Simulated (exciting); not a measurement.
Consider Ag3SI, space group R3.

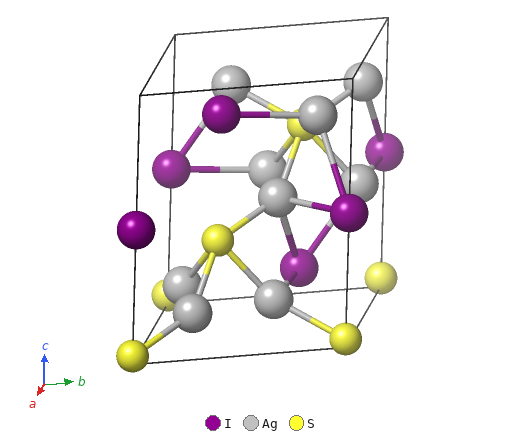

The structure (iodine purple, silver light grey, sulfur yellow). Bonds to atoms that aren't drawn are left out. Some periodic images of atoms are drawn too.

```cif
data_structure
_symmetry_space_group_name_H-M 'P 1'
_symmetry_Int_Tables_number 1
_cell_length_a 4.8673
_cell_length_b 4.8673
_cell_length_c 4.8673
_cell_angle_alpha 90.000
_cell_angle_beta 90.000
_cell_angle_gamma 90.000
_cell_volume 115.31
loop_
_atom_site_label
_atom_site_type_symbol
_atom_site_fract_x
_atom_site_fract_y
_atom_site_fract_z
_atom_site_occupancy
I1 I 0.50000 0.50000 0.50000 1
Ag2 Ag 0.88950 0.01750 0.53000 1
Ag3 Ag 0.01750 0.53000 0.88950 1
Ag4 Ag 0.53000 0.88950 0.01750 1
S5 S 0.03190 0.03190 0.03190 1
```

Absorber: atom 2, with 2 S at 2.52 Å, 1 I at 3.02 Å and 1 I at 3.16 Å (4-fold, site symmetry 1). Method: exciting, all-electron LAPW+lo, LDA, exchange and screened direct term (singlet BSE), 3×3×3 shifted k points, 39 conduction bands, |G+q| up to 3 bohr⁻¹ (2 in the exchange term), full RPA screening with nempty = 71, Lorentzian half width 1.2 eV.

Q: What does the Ag L₃ spectrum look like, and is there a bound core exciton?

Bound core exciton? Undecided on this mesh: the first bright state (over 5 % of the brightest) lies at 0.53 eV from the Kohn–Sham onset and at -0.32 eV from the lowest bare transition of its own mesh. Maxima (height): 8.9 eV (1.00) and 16.6 eV (0.93).

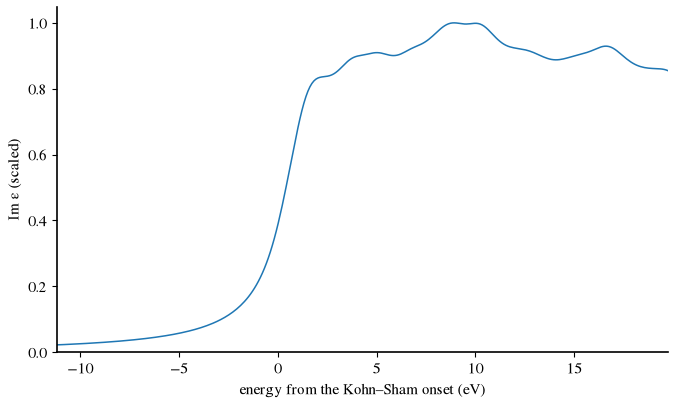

Energy from the Kohn–Sham onset, core level to the lowest empty state found on the meshes used; Im ε in relative units.

Binding energies aren't converged on 27 k points, and fine structure above the first lines is partly noise of the mesh. The kernel cutoff is low for a compact core orbital, so the effect of exchange is a lower bound. The zero comes from the unshifted 3×3×3 ground-state mesh; it is exact only where the band minimum lies on that mesh. The conduction states carry no spin here, so the exchange coupling to the spinor core hole is only partly held. This core level is treated alone, with no coupling to its spin–orbit partner. The structure is a published determination, not relaxed.

Measured cost of this study's runs, whether or not they are used above (exciting, LDA, LAPW, Ag3SI, 5 atoms, k-mesh 3×3×3), all on 4 MPI ranks of Intel Xeon at 2.70GHz, shared host:

| run | empty bands | runs | wall time |
| --- | --- | --- | --- |
| SCF | – | 2 | 64 to 72 s each |
| core-level BSE | 39 | 1 | 21 min |

Each time is that of one step. Some steps read the files of earlier runs, which need not all be listed here.

[Banner, clock and machine lines of the logs are left out without a mark of their own.]

[Logs are printed without paths, hosts, clocks, repeated set-up lines and the standing remarks that a program may print on its own settings, such as how far it seeks lower states.]

[Hosts, paths, dates, database ids (printed as entryN), source tags and the programs' standing remarks are cut or masked in the printed files.]
